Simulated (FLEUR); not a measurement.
**Collinear magnetic orders of ZnFe3C with FLEUR**

Aim: find out whether ZnFe3C carries moments, and which collinear order costs least.

Method: PBE; all-electron FLAPW, Dirac cores, scalar-relativistic bands, in FLEUR MaX-R8.1.

**1. The starting structure**

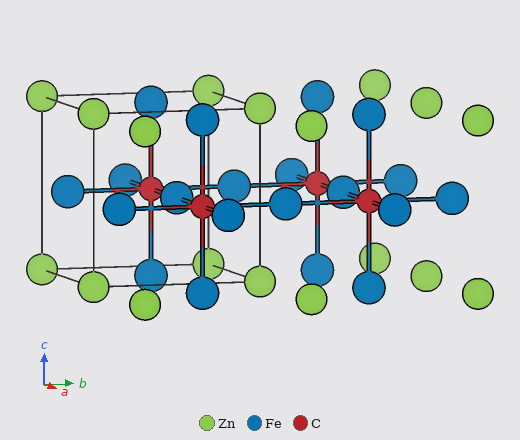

The cell as given, slightly off an axis (zinc green, iron blue, carbon red). 2×2×1 cells are drawn. Some periodic images of atoms are drawn too.

Structure file:

```cif
data_structure
_symmetry_space_group_name_H-M 'Pm-3m'
_symmetry_Int_Tables_number 221
_cell_length_a 3.7729
_cell_length_b 3.7729
_cell_length_c 3.7729
_cell_angle_alpha 90.000
_cell_angle_beta 90.000
_cell_angle_gamma 90.000
_cell_volume 53.71
loop_
_atom_site_label
_atom_site_type_symbol
_atom_site_symmetry_multiplicity
_atom_site_Wyckoff_symbol
_atom_site_fract_x
_atom_site_fract_y
_atom_site_fract_z
_atom_site_occupancy
Zn1 Zn 1 a 0.00000 0.00000 0.00000 1
Fe1 Fe 3 c 0.50000 0.00000 0.50000 1
C1 C 1 b 0.50000 0.50000 0.50000 1
```

The cell comes from a database of computed structures and need not be the stable phase.

**2. Run 1 (ferro +++)**

The parallel start is the test of whether parallel moments hold.

inpgen writes inp.xml from crystal.txt; cutoffs, mixing, functional, smearing and local orbitals are then set in the file. The k list default-1 (kpts.xml, not shown) is a Γ-centred 8×8×8 mesh; where the ranks do not divide the number of points, some are split in two of half the weight.

Contents of inp.xml:

```
<?xml version="1.0" encoding="UTF-8" standalone="no"?>
<fleurInput fleurInputVersion="0.39">
   <comment>
      ZnFe3C
   </comment>
   <calculationSetup>
      <cutoffs Kmax="4.4" Gmax="13.2" GmaxXC="13.2" numbands="0"/>
      <scfLoop itmax="90" minDistance="0.00002" maxIterBroyd="15" imix="Anderson" alpha="0.05" precondParam="0.0" spinf="2.0" sdNocoIR="T"/>
      <coreElectrons ctail="T" frcor="F" kcrel="0" coretail_lmax="0"/>
      <xcFunctional name="pbe" relativisticCorrections="F"/>
      <magnetism jspins="2"/>
      <soc l_soc="F" theta="0.0" phi="0.0" spav="F"/>
      <expertModes spex="0" secvar="F"/>
      <geometryOptimization l_f="F" forcealpha="1.0" forcemix="BFGS" epsdisp="0.00001" epsforce="0.00001"/>
      <ldaU l_linMix="F" mixParam="0.05" spinf="1.0"/>
   </calculationSetup>
   <cell>
      <bzIntegration valenceElectrons="64.0" mode="hist" fermiSmearingEnergy="0.00110248">
         <kPointListSelection listName="default-1"/>
         <xi:include xmlns:xi="http://www.w3.org/2001/XInclude" href="kpts.xml"> </xi:include>
      </bzIntegration>
      <xi:include xmlns:xi="http://www.w3.org/2001/XInclude" href="sym.xml"> </xi:include>
      <bulkLattice scale="1.0">
         <bravaisMatrix>
            <row-1>    7.1297287982420929     0.0000000000000000     0.0000000000000000</row-1>
            <row-2>    0.0000000000000000     7.1297287982420929     0.0000000000000000</row-2>
            <row-3>    0.0000000000000000     0.0000000000000000     7.1297287982420929</row-3>
         </bravaisMatrix>
      </bulkLattice>
   </cell>
   <atomSpecies>
      <species name="Zinc (Zn)" element="Zn" atomicNumber="30">
         <mtSphere radius="2.69" gridPoints="889" logIncrement="0.014"/>
         <atomicCutoffs lmax="10" lnonsphr="8"/>
         <electronConfig flipSpins="F">
            <coreConfig>(1s1/2) (2s1/2) (2p1/2) (2p3/2) (3s1/2) (3p1/2) (3p3/2)</coreConfig>
            <valenceConfig>(4s1/2) (3d3/2) (3d5/2)</valenceConfig>
         </electronConfig>
         <energyParameters s="4" p="4" d="3" f="4"/>
      </species>
      <species name="Iron (Fe) 2.801" element="Fe" atomicNumber="26">
         <mtSphere radius="2.22" gridPoints="735" logIncrement="0.017"/>
         <atomicCutoffs lmax="8" lnonsphr="6"/>
         <electronConfig flipSpins="F">
            <coreConfig>(1s1/2) (2s1/2) (2p1/2) (2p3/2)</coreConfig>
            <valenceConfig>(3s1/2) (3p1/2) (3p3/2) (4s1/2) (3d3/2) (3d5/2)</valenceConfig>
            <stateOccupation state="(3d3/2)" spinUp="1.4005" spinDown="0.9995"/>
            <stateOccupation state="(3d5/2)" spinUp="3.0" spinDown="0.6"/>
         </electronConfig>
         <energyParameters s="4" p="4" d="3" f="4"/>
         <lo type="SCLO" l="0" n="3" eDeriv="0"/>
         <lo type="SCLO" l="1" n="3" eDeriv="0"/>
      </species>
      <species name="Carbon (C)" element="C" atomicNumber="6">
         <mtSphere radius="1.26" gridPoints="417" logIncrement="0.024"/>
         <atomicCutoffs lmax="6" lnonsphr="4"/>
         <electronConfig flipSpins="F">
            <coreConfig>(1s1/2)</coreConfig>
            <valenceConfig>(2s1/2) (2p1/2) (2p3/2)</valenceConfig>
            <stateOccupation state="(2p1/2)" spinUp="0.333333" spinDown="0.333333"/>
            <stateOccupation state="(2p3/2)" spinUp="0.666667" spinDown="0.666667"/>
         </electronConfig>
         <energyParameters s="2" p="2" d="3" f="4"/>
      </species>
   </atomSpecies>
   <atomGroups>
      <atomGroup species="Zinc (Zn)">
         <relPos label="                   1">.0000000000 .0000000000 .0000000000</relPos>
         <force calculate="T" relaxXYZ="TTT"/>
      </atomGroup>
      <atomGroup species="Iron (Fe) 2.801">
         <relPos label="                   2">1.000/2.000 .0000000000 1.000/2.000</relPos>
         <relPos label="                   3">.0000000000 1.000/2.000 1.000/2.000</relPos>
         <relPos label="                   4">1.000/2.000 1.000/2.000 .0000000000</relPos>
         <force calculate="T" relaxXYZ="TTT"/>
      </atomGroup>
      <atomGroup species="Carbon (C)">
         <relPos label="                   5">1.000/2.000 1.000/2.000 1.000/2.000</relPos>
         <force calculate="T" relaxXYZ="TTT"/>
      </atomGroup>
   </atomGroups>
   <output dos="F" band="F" slice="F">
      <bandDOS minEnergy="-.5*Htr" maxEnergy="0.5*Htr" sigma="0.015" storeEVData="T"/>
      <plotting iplot="0" polar="F">
         <plot TwoD="T" vec1="  1.0  0.0  0.0" vec2="  0.0  1.0  0.0" vec3="  0.0  0.0  1.0" zero="  0.0  0.0  0.0" file="plot"/>
      </plotting>
      <moessbauerParams electricFieldGradient="F" isomerShift="F" coreHyperfine="F" valenceHyperfine="F"/>
   </output>
</fleurInput>
```

Contents of crystal.txt:

```
ZnFe3C
&input film=F cartesian=F /
3.77289000000  0.00000000000  0.00000000000
0.00000000000  3.77289000000  0.00000000000
0.00000000000  0.00000000000  3.77289000000
1.8897261246
1.0 1.0 1.0

5
30 0.00000000000  0.00000000000  0.00000000000
26 0.50000000000  0.00000000000  0.50000000000 : 2.801
26 0.00000000000  0.50000000000  0.50000000000 : 2.801
26 0.50000000000  0.50000000000  0.00000000000 : 2.801
6 0.50000000000  0.50000000000  0.50000000000

&kpt div1=8 div2=8 div3=8 gamma=T /
```

Command:

```console
$ OMP_NUM_THREADS=1 inpgen -f crystal.txt > inpgen.log  # inp.xml is then edited as shown
$ OMP_NUM_THREADS=1 mpirun -n 4 fleur_MPI > fleur.log
```

The log of the run:

```text
Welcome to FLEUR        (www.flapw.de)
      MaX-Release 8.1          (www.max-centre.eu)

 ========== k-point set info ==========
 Selected k-point list: default-1
 k-point list type: mesh
 0 x 0 x 0
 Number of k points: 36

 ------------Calculation Setup---------------------------
 Number of MPI-tasks      :            4
 Number of PE/node        :            4
 Number of OMP-threads    :            1
 k-points in parallel     :            4
 pe's per k-point         :            1
 No of k-point loops      :            9
 Eigenvalue solver        :       lapack
 Number of basis functions:          582
 Approximate size of matrices (H+S) per k-point:         0.005 GB
 --------------------------------------------------------
Nuclear radius smaller than smallest radial mesh point for atom type 3 -- skipping its core isomer shift
 Iteration:     1   Distance:      28.00497891 me/bohr^3
Nuclear radius smaller than smallest radial mesh point for atom type 3 -- skipping its core isomer shift
 Iteration:     2   Distance:      22.00263305 me/bohr^3
Nuclear radius smaller than smallest radial mesh point for atom type 3 -- skipping its core isomer shift
 Iteration:     3   Distance:      11.77225321 me/bohr^3
Nuclear radius smaller than smallest radial mesh point for atom type 3 -- skipping its core isomer shift
 Iteration:     4   Distance:      10.31626489 me/bohr^3
Nuclear radius smaller than smallest radial mesh point for atom type 3 -- skipping its core isomer shift
 Iteration:     5   Distance:       8.97434650 me/bohr^3
Nuclear radius smaller than smallest radial mesh point for atom type 3 -- skipping its core isomer shift
 Iteration:     6   Distance:       8.86786908 me/bohr^3
Nuclear radius smaller than smallest radial mesh point for atom type 3 -- skipping its core isomer shift
 Iteration:     7   Distance:       7.38417837 me/bohr^3
Nuclear radius smaller than smallest radial mesh point for atom type 3 -- skipping its core isomer shift
 Iteration:     8   Distance:       6.99218742 me/bohr^3
Nuclear radius smaller than smallest radial mesh point for atom type 3 -- skipping its core isomer shift
 Iteration:     9   Distance:       6.95489213 me/bohr^3
Nuclear radius smaller than smallest radial mesh point for atom type 3 -- skipping its core isomer shift
 Iteration:    10   Distance:       6.95406300 me/bohr^3
Nuclear radius smaller than smallest radial mesh point for atom type 3 -- skipping its core isomer shift
[... 18 iterations left out ...]
 Iteration:    29   Distance:       0.01135940 me/bohr^3
Nuclear radius smaller than smallest radial mesh point for atom type 3 -- skipping its core isomer shift
 Iteration:    30   Distance:       0.01096727 me/bohr^3
Nuclear radius smaller than smallest radial mesh point for atom type 3 -- skipping its core isomer shift
 Iteration:    31   Distance:       0.00268201 me/bohr^3
Nuclear radius smaller than smallest radial mesh point for atom type 3 -- skipping its core isomer shift
 Iteration:    32   Distance:       0.00104409 me/bohr^3
Nuclear radius smaller than smallest radial mesh point for atom type 3 -- skipping its core isomer shift
 Iteration:    33   Distance:       0.00068267 me/bohr^3
Nuclear radius smaller than smallest radial mesh point for atom type 3 -- skipping its core isomer shift
 Iteration:    34   Distance:       0.00040090 me/bohr^3
Nuclear radius smaller than smallest radial mesh point for atom type 3 -- skipping its core isomer shift
 Iteration:    35   Distance:       0.00037038 me/bohr^3
Nuclear radius smaller than smallest radial mesh point for atom type 3 -- skipping its core isomer shift
 Iteration:    36   Distance:       0.00011414 me/bohr^3
Nuclear radius smaller than smallest radial mesh point for atom type 3 -- skipping its core isomer shift
 Iteration:    37   Distance:       0.00004717 me/bohr^3
Nuclear radius smaller than smallest radial mesh point for atom type 3 -- skipping its core isomer shift
 Iteration:    38   Distance:       0.00001965 me/bohr^3

 ********************************************************************
 Run finished successfully
 Stop message:
   all done
 ********************************************************************

--- out.xml (last complete iteration) ---
<iteration numberForCurrentRun="   38" overallNumber="   38">
         [... left out ...]
         <bandgap value="0.0021108822" units="eV"/>
         <sumValenceSingleParticleEnergies value="-34.8768194192" units="Htr"/>
         <FermiEnergy value="0.4009094234" units="Htr"/>
         <valenceDensity>
            <mtCharges spin="1">
               <mtCharge atomType="1" total="5.8393107" s="0.4050046" p="0.3960004" d="4.9947650" f="0.0299076"/>
               <mtCharge atomType="2" total="8.1650222" s="1.1536642" p="3.1851415" d="3.8027448" f="0.0178345"/>
               <mtCharge atomType="3" total="0.8291183" s="0.3013302" p="0.5181309" d="0.0087020" f="0.0008369"/>
            </mtCharges>
            <mtCharges spin="2">
               <mtCharge atomType="1" total="5.9480801" s="0.4397939" p="0.5000244" d="4.9731563" f="0.0259354"/>
               <mtCharge atomType="2" total="6.6947730" s="1.1538295" p="3.1946398" d="2.3208697" f="0.0192785"/>
               <mtCharge atomType="3" total="0.9107313" s="0.3092895" p="0.5919092" d="0.0087208" f="0.0007347"/>
            </mtCharges>
            <spinDependentCharge spin="1" total="34.0445071" interstitial="2.8810113" mtSpheres="31.1634958"/>
            <spinDependentCharge spin="2" total="29.9554929" interstitial="3.0123624" mtSpheres="26.9431304"/>
            <totalCharge value="63.9999999999"/>
         </valenceDensity>
         [... left out ...]
         <allElectronCharges>
            <spinDependentCharge spin="1" total="59.0445071" interstitial="2.8813772" mtSpheres="56.1631299"/>
            <spinDependentCharge spin="2" total="54.9554928" interstitial="3.0127326" mtSpheres="51.9427602"/>
            <totalCharge value="113.9999999809"/>
         </allElectronCharges>
         <magneticMomentsInMTSpheres units="muBohr">
            <globalMagMoment atomType="1" vec="0.00000   0.00000  -0.10877"/>
            <localMagMoment atomType="1" vec="0.00000   0.00000  -0.10877"/>
            <globalMagMoment atomType="2" vec="0.00000   0.00000   1.47025"/>
            <localMagMoment atomType="2" vec="0.00000   0.00000   1.47025"/>
            <globalMagMoment atomType="3" vec="0.00000   0.00000  -0.08161"/>
            <localMagMoment atomType="3" vec="0.00000   0.00000  -0.08161"/>
         </magneticMomentsInMTSpheres>
         <moessbauerParams unitsHFF="kG" unitsIS="e/bohr^3" unitsEFG="Htr/bohr^2">
         </moessbauerParams>
         <totalEnergy value="    -5652.6362731321" units="Htr">
            <sumOfEigenvalues value="    -3244.2684222602">
               <coreElectrons value="-3209.3916028410"/>
               <valenceElectrons value="-34.8768194192"/>
            </sumOfEigenvalues>
            <densityCoulombPotentialIntegral value="-8664.3090977008"/>
            <densityEffectivePotentialIntegral value="-8982.3233726098"/>
            <chargeDenXCDenIntegral value="-244.9384688907"/>
            <FockExchangeEnergyValence value="0.0000000000"/>
            <FockExchangeEnergyCore value="0.0000000000"/>
            <atomTypeDependentContributions atomType="1">
               <electronNucleiInteractionDifferentMTs value="2166.7720967992"/>
               <MadelungTerm value="-7.5909351562"/>
            </atomTypeDependentContributions>
            <atomTypeDependentContributions atomType="2">
               <electronNucleiInteractionDifferentMTs value="4560.4443281476"/>
               <MadelungTerm value="-32.8779654273"/>
            </atomTypeDependentContributions>
            <atomTypeDependentContributions atomType="3">
               <electronNucleiInteractionDifferentMTs value="40.8572818536"/>
               <MadelungTerm value="-5.0555983569"/>
            </atomTypeDependentContributions>
            <tkbTimesEntropy value="0.0004896509"/>
            <freeEnergy value="-5652.6367627831"/>
            <extrapolationTo0K value="-5652.6365179576"/>
         </totalEnergy>
         <densityConvergence units="me/bohr^3">
            <chargeDensity spin="1" distance="0.0000122406"/>
            <chargeDensity spin="2" distance="0.0000100324"/>
            <overallChargeDensity distance="0.0000107118"/>
            <spinDensity distance="0.0000196525"/>
         </densityConvergence>
      </iteration>
```

The job ended after 2 min (4 MPI ranks of Arm Neoverse V1, shared host; peak memory 0.29 GiB; 8.1 min of CPU time).

Spin moment in the muffin-tin sphere by atom:

| atom | spin moment in the muffin-tin sphere (μB) |
| --- | --- |
| Zn1 | -0.11 |
| Fe2 | 1.47 |
| Fe3 | 1.47 |
| Fe4 | 1.47 |
| C5 | -0.08 |

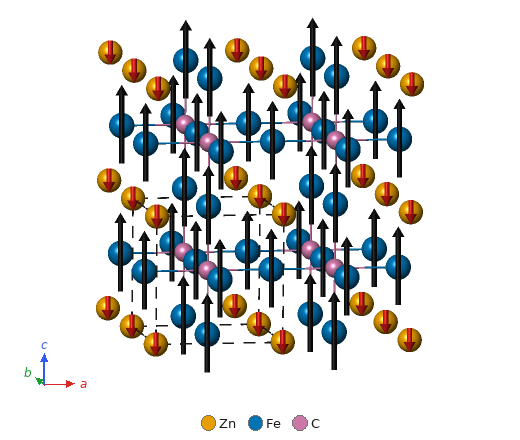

Spin moment in the muffin-tin sphere as arrows, the longest 1.47 μB. Up and down stand for the sign. Arrows give size and sign along the axis of quantisation, drawn up and down the page. Each arrow also spans its atom, so small moments look longer than they are. The two directions have two colours. 2×2×2 cells are drawn. Some periodic images of atoms are drawn too.

Read from the output:

* free energy: -153816.0823 eV
* program's band gap on this mesh (in a metal only a level spacing): 0.002111 eV
* magnetization: 4.089 μB
* final state: ferromagnetic, with opposed induced moments

After 38 cycles the largest moment stands at 1.47 μB.

[end of part 1 of 2]

[Logs and program files are shortened in this print: banners, set-up blocks, solver, clock and traceback lines can be left out without a mark of their own.]

[Logs are printed without paths, hosts, clocks, repeated set-up lines and the standing remarks that a program may print on its own settings, such as how far it seeks lower states.]

[Hosts, paths, dates, database ids (printed as entryN), source tags and the programs' standing remarks are cut or masked in the printed files.]

[Where a cell is said to come from a database of computed structures, the database is the Materials Project.]
